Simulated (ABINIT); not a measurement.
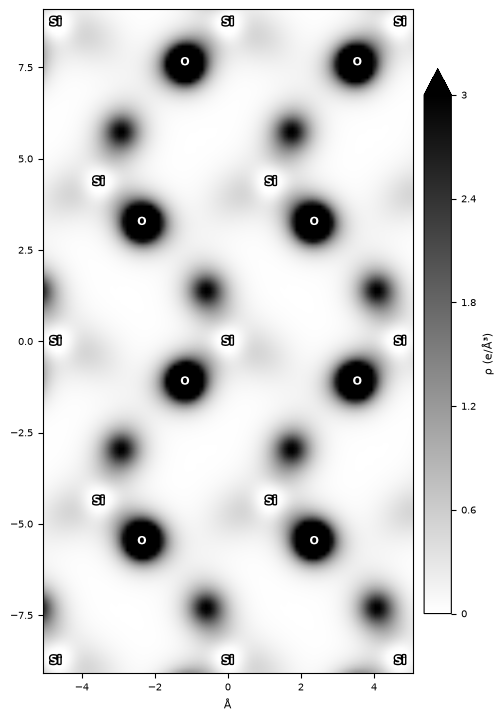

Figure 1: SiO₂. Valence electron density on the (011) plane of the conventional cell.

Space group Fddd; a structure from a database of computed crystals, not necessarily the ambient phase.

Level of theory: Kohn-Sham DFT of a periodic cell, PBEsol, JTH PAW PBE v2.0 in ABINIT.

In a PAW calculation such maps are meaningful between the atoms, not at the nuclei.

```
Si O
1.0
     4.71916    0.00000    0.00000
     0.00000    9.43251    0.00000
     0.00000    0.00000   14.72555
Si O
16 32
Direct
  0.75000 0.25000 0.43677
  0.25000 0.75000 0.43677
  0.25000 0.25000 0.93677
  0.75000 0.75000 0.93677
  0.50000 0.00000 0.18677
  0.00000 0.50000 0.18677
  0.00000 0.00000 0.68677
  0.50000 0.50000 0.68677
  0.00000 0.00000 0.31323
  0.50000 0.50000 0.31323
  0.50000 0.00000 0.81323
  0.00000 0.50000 0.81323
  0.75000 0.25000 0.06323
  0.25000 0.75000 0.06323
  0.25000 0.25000 0.56323
  0.75000 0.75000 0.56323
  0.25000 0.06344 0.25000
  0.75000 0.56344 0.25000
  0.75000 0.06344 0.75000
  0.25000 0.56344 0.75000
  0.25000 0.43656 0.25000
  0.75000 0.93656 0.25000
  0.75000 0.43656 0.75000
  0.25000 0.93656 0.75000
  0.50000 0.31344 0.00000
  0.00000 0.81344 0.00000
  0.00000 0.31344 0.50000
  0.50000 0.81344 0.50000
  0.00000 0.18656 0.00000
  0.50000 0.68656 0.00000
  0.50000 0.18656 0.50000
  0.00000 0.68656 0.50000
  0.62500 0.37500 0.37500
  0.12500 0.87500 0.37500
  0.12500 0.37500 0.87500
  0.62500 0.87500 0.87500
  0.62500 0.12500 0.12500
  0.12500 0.62500 0.12500
  0.12500 0.12500 0.62500
  0.62500 0.62500 0.62500
  0.87500 0.37500 0.12500
  0.37500 0.87500 0.12500
  0.37500 0.37500 0.62500
  0.87500 0.87500 0.62500
  0.87500 0.12500 0.37500
  0.37500 0.62500 0.37500
  0.37500 0.12500 0.87500
  0.87500 0.62500 0.87500
```

**Interpret the plot.**

Atoms in the plane: Si and O. Atoms just off the plane (O, 0.5 Å away) can leave unmarked features too. Si–O (1.62 Å): the density is about 1.3 e/Å³ at the midpoint. Between the atoms the lowest density in this plane is 0.007 e/Å³.

The PBEsol band structure behind this (12 atoms in its input) took 46 min of wall time on one thread of Arm Neoverse V1. The command was `abinit run.abi > log 2>&1`. The host was shared, so the time is rough.
